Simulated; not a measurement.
# BaMoO₃: crystal structure

BaMoO₃, cubic, space group Pm3̄m (No. 221); a = 4.009 Å. This is the relaxed structure, by PBEsol.

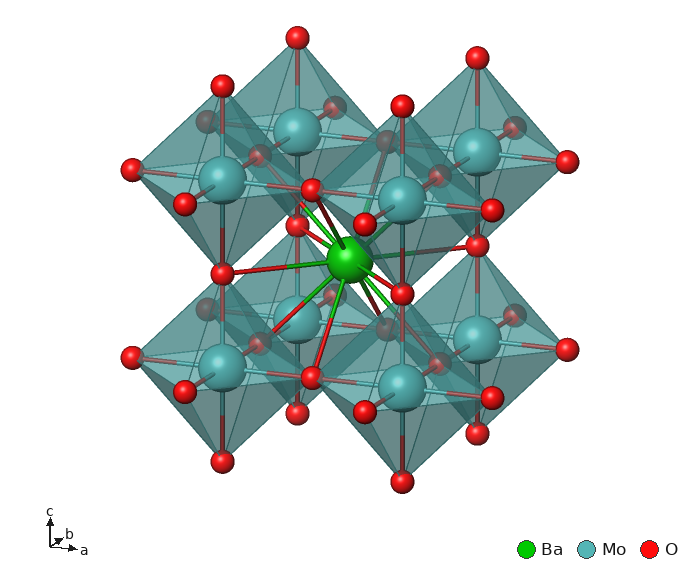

The Mo atoms sit inside the shaded polyhedra. Thin lines mark the conventional cell. Atoms beyond the cell are drawn where they complete the neighbours of those inside.

Around each Ba lie twelve O, at the corners of a regular cuboctahedron, 2.83 Å away. Around each Mo lie six O, at the corners of a regular octahedron, 2.00 Å away. The BaO₁₂ cuboctahedra share faces and corners with one another. The MoO₆ octahedra share corners with one another. Each O is bound to four Ba and two Mo. Taken together, the bonds run through the whole crystal in three dimensions.

With 1 formula unit in a cell of 64.4 Å³ the density is 7.25 g/cm³. The structure is taken as given: this run doesn't tell whether it is the form that the compound takes at room conditions.

Run time: 43 s on 4 threads of Arm Neoverse V2, shared host (cell relaxation, PBEsol, spin-orbit, BaMoO3, 5 atoms, k-mesh 8×8×8, cutoff 420 eV).
